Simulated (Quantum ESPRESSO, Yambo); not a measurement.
# A GW chain in Yambo: Mg2Ge (Fm-3m), part 3 of 3

Aim: the G0W0 gap of Mg2Ge (Fm-3m) on PBE, step by step.

Quantum ESPRESSO 7.5 and Yambo 5.3.0; PBE and many-body steps on it, plane waves. Known limits of the many-body steps: not at the basis limit; no spin-orbit coupling; coarse k mesh.

So far. Step 3 (Bands along the symmetry lines): The gap is 0.135 eV, as in the run before at this level. Step 4 (Empty states on the mesh, 4×4×4 mesh, 89 bands): On this mesh the gap is 0.135 eV.

The database entry behind the starting cell differs from later determinations by our own check (0.1 to 0.3 % short, probably kX units), so it need not match the best structure at ambient conditions.

**6. Screening and self-energy, 4×4×4 mesh, 89 bands, screening to 115.6 eV**

G0W0 replaces the xc potential by the self-energy, built once from these orbitals. Only a window of levels is corrected, while the sums run over the empty bands that the input names.

This step: G0W0 on PBE, plane waves, norm-conserving pseudopotentials.

The input, gw1.in:

```
HF_and_locXC
gw0
dyson
ppa
em1d
rim_cut
RandQpts= 1000000
RandGvec= 1 RL
EXXRLvcs= 116 Ry
VXCRLvcs= 464 Ry
Chimod= "HARTREE"
% BndsRnXp
 1 | 89 |
%
NGsBlkXp= 8.5 Ry
% LongDrXp
 1 | 1 | 1 |
%
% GbndRnge
 1 | 89 |
%
DysSolver= "n"
ExtendOut
PPAPntXp= 27.21138 eV
% QPkrange
 1 | 8 | 18 | 26 |
%
```

Command:

```sh
OMP_NUM_THREADS=1 mpirun -n 4 yambo -F gw1.in -J gw1 -C gw1 > gw1.log
```

What it wrote:

```text
 Yambo, version 5.3.0

 [02] CORE Variables Setup
 =========================

  [... cell, symmetries and grids as in the set-up ...]

  [02.05] Energies & Occupations
  ==============================

  [X] === General ===
  [X] Electronic Temperature                        :  0.000000  0.000000 [eV K]
  [X] Bosonic    Temperature                        :  0.000000  0.000000 [eV K]
  [X] Finite Temperature mode                       : no
  [X] El. density                                   :  0.64752E+24 [cm-3]
  [X] Fermi Level                                   :  7.521219 [eV]

  [X] === Gaps and Widths ===
  [X] Conduction Band Min                           :  0.134710 [eV]
  [X] Valence Band Max                              :  0.000000 [eV]
  [X] Filled Bands                                  :  21
  [X] Empty Bands                                   :   22   89
  [X] Direct Gap                                    :  1.045468 [eV]
  [X] Direct Gap localized at k                     :  1
  [X] Indirect Gap                                  :  0.134710 [eV]
  [X] Indirect Gap between kpts                     :   1   7
  [X] Last valence band width                       :  2.717375 [eV]
  [X] 1st conduction band width                     :  2.645847 [eV]

 [03] Transferred momenta grid and indexing
 ==========================================

 IBZ Q-points                                      :   8
 BZ  Q-points                                      :   64

 K/Q-points units:
 rlu = crystal or reduced units; cc = cartesian coordinates; iku = interal k-units

 Q [1]          [rlu]:  0.000000  0.000000  0.000000
 Q [2]          [rlu]: -0.35706E-16 -0.79505E-17  0.25000
 Q [3]          [rlu]:  0.15901E-16  0.15901E-16 -0.50000
 Q [4]          [rlu]: -0.10433E-16  0.25000      0.25000
 Q [5]          [rlu]: -0.12489E-16  0.25000      0.50000
 Q [6]          [rlu]:  0.13632E-16  0.25000     -0.25000
 Q [7]          [rlu]:  0.20865E-16 -0.50000     -0.50000
 Q [8]          [rlu]:  0.250000 -0.500000 -0.250000

 [04] Coloumb potential Random Integration (RIM)
 ===============================================

  [04.01] RIM initialization
  ==========================

  * Diagonal components only detected *

  8 x (sBL volume)        :  0.070837 [a.u.]
  sBZ random points       :  1000000
  Points outside the sBZ  :   7968281
  RL volume               :  0.566695 [a.u.]
  Integrated volume       :  0.568951 [a.u.]

  [04.02] RIM integrals
  =====================

  Gamma point sphere radius             :  0.075053 [a.u.]
  Points outside the sphere             :   800476
  [Int_sBZ(q=0) 1/q^2]*(Vol_sBZ)^(-1/3) =:  7.776341
                                 should be <:  7.795600

  Summary of Coulomb integrals for non-metallic bands |Q|[au] RIM/Bare

  Q [1] 0.100000E-4 0.997530 * Q [2] 0.225734 1.069186
  Q [4] 0.260655 1.068537 * Q [6] 0.368622 1.029949
  Q [5] 0.432248 1.023412 * Q [3] 0.451468 1.020404
  Q [7] 0.521311 1.016961 * Q [8] 0.582843 1.014075

 [05] Dipoles
 ============

  [05.01] Setup: observables and procedures
  =========================================

 [06] Dynamic Dielectric Matrix (PPA)
 ====================================

 [WR./gw1//ndb.pp]---------------------------------------------------------------
  Brillouin Zone Q/K grids (IBZ/BZ)                :    8   64    8   64
  RL vectors                                       :  10849 [WF]
  Coulomb cutoff potential                         : none
  Electronic Temperature                           :  0.000000 [K]
  Bosonic    Temperature                           :  0.000000 [K]
  PPA    diel. fun.  energies                      : Perdew, Burke & Ernzerhof(X)+Perdew, Burke & Ernzerhof(C)
  wavefunctions                                    : Perdew, Burke & Ernzerhof(X)+Perdew, Burke & Ernzerhof(C)
  Global Gauge                                     : length
  X matrix size                                    :  181
  X band range                                     :    1   89
  X e/h energy range                               : -1.000000 -1.000000 [eV]
  X Time ordering                                  : R
  X Hxc Kernel                                     : HARTREE
  X Drude frequency                                :  0.000000  0.000000
  X poles                                          :  100.0000 [o/o]
  RL vectors in the sum                            :  10849
  [r,Vnl] included                                 : yes
  Field direction                                  :  0.577350E-5  0.577350E-5  0.577350E-5
  BZ energy Double Grid                            : no
  BZ energy DbGd points                            : 0
  BZ Q point size factor                           : -1.000000
  X Optical Averaged directions                    : none

 [07] Local Exchange-Correlation + Non-Local Fock
 ================================================

 [VXC] Plane waves :   74129
 [EXS] Plane waves :   9305

 QP @ state[ 1 ] K range:   1   8
 QP @ state[ 1 ] b range:  18  26

 [xc] Functional : Perdew, Burke & Ernzerhof(X)+Perdew, Burke & Ernzerhof(C)
 [xc] LIBXC used to calculate xc functional
  PP Number of Atomic Species                      :  2
  NLCC RL compoments                               :   74129
  PP Number of Atomic Species                      :  2
  NLCC RL compoments                               :   74129

 [xc] E_xc :  -39.00945 [Ha]
      E_xc :  -78.01889 [Ry]

  Local XC kind (lXC) : Perdew, Burke & Ernzerhof(X)+Perdew, Burke & Ernzerhof(C)
  Non-Local XC kind (nlXC) : Hartree-Fock

  Corrections @ K [1] :  [eV]
 <18|nlXC|18> = -17.48127  0.13966E-16 <18|lXC|18> = -11.44478  0.23607E-16
 <19|nlXC|19> = -12.52081 -0.73163E-18 <19|lXC|19> = -11.37913  0.94469E-16
 <20|nlXC|20> = -12.52084  0.90113E-17 <20|lXC|20> = -11.37912  0.94486E-16
 <21|nlXC|21> = -12.52084  0.65107E-17 <21|lXC|21> = -11.37912 -0.18910E-15
 <22|nlXC|22> = -7.403139 -0.43963E-17 <22|lXC|22> = -11.24705  0.58564E-19
 <23|nlXC|23> = -5.742740 -0.36516E-17 <23|lXC|23> = -9.833156 -0.59030E-16
 <24|nlXC|24> = -5.743171 -0.11488E-17 <24|lXC|24> = -9.833158  0.18883E-15
 <25|nlXC|25> = -5.742694 -0.13625E-17 <25|lXC|25> = -9.833131  0.94387E-16
 <26|nlXC|26> = -4.097603  0.17211E-17 <26|lXC|26> = -8.941898 -0.94399E-16

  Corrections @ K [2] :  [eV]
 <18|nlXC|18> = -17.52276 -0.25056E-16 <18|lXC|18> = -11.73194 -0.13693E-18
[...]
Corrections @ K [3] :  [eV]
[...]
Corrections @ K [4] :  [eV]
[...]
Corrections @ K [5] :  [eV]
[...]
[... 2 further k-points ...]
  Corrections @ K [8] :  [eV]
[...]
<22|nlXC|22> = -5.411165 -0.41162E-17 <22|lXC|22> = -9.161345  0.67085E-19
 <23|nlXC|23> = -4.778980 -0.13295E-17 <23|lXC|23> = -9.393972 -0.23676E-16
 <24|nlXC|24> = -5.804670 -0.84778E-17 <24|lXC|24> = -10.28920  0.77491E-17
 <25|nlXC|25> = -5.804084  0.35570E-17 <25|lXC|25> = -10.28920 -0.26379E-16
 <26|nlXC|26> = -4.501467 -0.14254E-17 <26|lXC|26> = -10.32012 -0.23658E-16

  [07.01] Hartree-Fock occupations report
  =======================================

  [Hartree-Fock] === General ===
  [Hartree-Fock] Electronic Temperature             :  0.000000  0.000000 [eV K]
  [Hartree-Fock] Bosonic    Temperature             :  0.000000  0.000000 [eV K]
  [Hartree-Fock] Finite Temperature mode            : no
  [Hartree-Fock] El. density                        :  0.64752E+24 [cm-3]
  [Hartree-Fock] Fermi Level                        :  7.521219 [eV]

  [Hartree-Fock] === Gaps and Widths ===
  [Hartree-Fock] Conduction Band Min                :  3.395368 [eV]
  [Hartree-Fock] Valence Band Max                   : -1.141721 [eV]
  [Hartree-Fock] Filled Bands                       :  21
  [Hartree-Fock] Empty Bands                        :   22   89
  [Hartree-Fock] Direct Gap                         :  6.031097 [eV]
  [Hartree-Fock] Direct Gap localized at k          :  1
  [Hartree-Fock] Indirect Gap                       :  4.537088 [eV]
  [Hartree-Fock] Indirect Gap between kpts          :   1   7
  [Hartree-Fock] Last valence band width            :  3.544969 [eV]
  [Hartree-Fock] 1st conduction band width          :  3.135370 [eV]

 [08] Dyson equation: Newton solver
 ==================================

  [08.01] G0W0 (W PPA)
  ====================

  [  GW  ] Bands range     :    1   89
  [GW/PPA] G damping       :  0.100000 [eV]

  QP @ state[ 1 ] K range:   1   8
  QP @ state[ 1 ] b range:  18  26

   Sc/G bands                                       :    1   89
   Sc/G damping                                     :  0.100000 ev
   Sc bands terminator                              : no
   Sx RL components                                 :   9305

   QP @ state[ 1 ] K range                          :   1   8
   QP @ state[ 1 ] b range                          :  18  26
   GF energies kind                                 : Perdew, Burke & Ernzerhof(X)+Perdew, Burke & Ernzerhof(C)
   GF WF`s kind                                     : Perdew, Burke & Ernzerhof(X)+Perdew, Burke & Ernzerhof(C)
   Xs energies kind                                 : Perdew, Burke & Ernzerhof(X)+Perdew, Burke & Ernzerhof(C)
   Xs WF`s kind                                     : Perdew, Burke & Ernzerhof(X)+Perdew, Burke & Ernzerhof(C)

 [11] Game Over & Game summary
```

Hardware: 4 MPI ranks of Arm Neoverse V1, shared host.

This step gave:

```yaml
g0w0_gap_on_the_mesh: 0.3775 eV
starting_gap_on_the_mesh: 0.1347 eV
k_of_the_valence_top: 0, 0, 0
k_of_the_conduction_bottom: 0, -0.5, -0.5
least_direct_g0w0_gap_on_the_computed_points: 1.596 eV
z_at_the_valence_top: 0.7762
z_at_the_conduction_bottom: 0.7880
```

The gap on the mesh goes from 0.13 eV to 0.38 eV, a correction of +0.24 eV.

Limits: finite bands, cutoff and mesh; no spin-orbit coupling; coarse k mesh. v1 is the top filled band, c1 the lowest empty one. Levels before and after the correction, in eV, zero at the valence-band top of each column:

|  | conduction bottom | valence top |
| --- | --- | --- |
| Kohn-Sham | 0.13 | 0.00 |
| G0W0 | 0.38 | 0.00 |

|  | level | energy (eV) |
| --- | --- | --- |
| Kohn-Sham | Γ v3-v1 | 0.000 |
| Kohn-Sham | Γ c1 | 1.045 |
| Kohn-Sham | Γ c2-c3 | 2.810 |
| Kohn-Sham | (0 -0.5 -0.5) v3 | -4.547 |
| Kohn-Sham | (0 -0.5 -0.5) v2-v1 | -2.022 |
| Kohn-Sham | (0 -0.5 -0.5) c1 | 0.135 |
| Kohn-Sham | (0 -0.5 -0.5) c2 | 0.543 |
| Kohn-Sham | (0 -0.5 -0.5) c3 | 7.923 |
| G0W0 | Γ v3-v1 | 0.000 |
| G0W0 | Γ c1 | 1.596 |
| G0W0 | Γ c2-c3 | 3.291 |
| G0W0 | (0 -0.5 -0.5) v3 | -4.744 |
| G0W0 | (0 -0.5 -0.5) v2-v1 | -2.151 |
| G0W0 | (0 -0.5 -0.5) c1 | 0.377 |
| G0W0 | (0 -0.5 -0.5) c2 | 0.917 |
| G0W0 | (0 -0.5 -0.5) c3 | 8.380 |

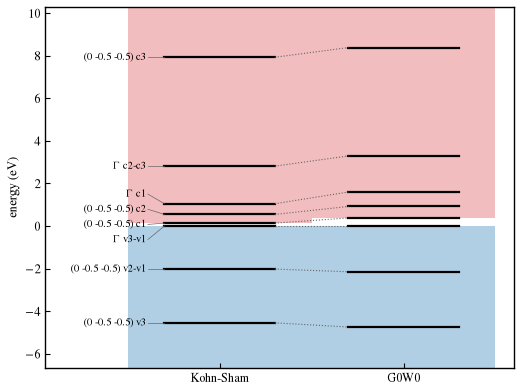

Levels before and after the correction. Shaded: valence and conduction bands.

**7. Where the time went**

Times are wall times on the hardware named with each run, good to a factor of about two.

| step | time | memory (GiB) |
| --- | --- | --- |
| ground state | 16 s | 0.5 |
| bands along the symmetry lines | 11 s | 0.41 |
| empty states on the mesh | 11 s | 0.6 |

**8. Results**

```json
{"PBE gap": "0.13 eV, indirect", "G0W0 gap on the mesh": "0.38 eV", "GW settings": "4×4×4 mesh, 89 bands, screening to 115.6 eV, Godby-Needs plasmon pole", "known limits": "not at the basis limit; no spin-orbit coupling; coarse k mesh"}
```

In words: G0W0 moves the gap on the mesh from 0.13 eV to 0.38 eV (+0.24 eV), with Z of 0.78 and 0.79 at the edges. The dearest step here is «screening and self-energy». Bands and cutoff are finite, so the gap is not at the basis limit. The miss can reach some tenths of an eV and take either sign; the mesh is an error of its own. The 4×4×4 mesh is coarse for this cell, which bears on the long-range parts of exchange and screening. The many-body steps are scalar-relativistic: spin-orbit coupling is not in them.

[Paths, hosts, dates, memory and timing lines, banners, echoed tables and standing remarks are left out of the program output.]

[Logs are printed without paths, hosts, clocks, repeated set-up lines and the standing remarks that a program may print on its own settings, such as how far it seeks lower states.]

[Runs of the session that timed out or met a known fault of the program may be left out.]

[Hosts, paths, dates, database ids (printed as entryN), source tags and the programs' standing remarks are cut or masked in the printed files.]
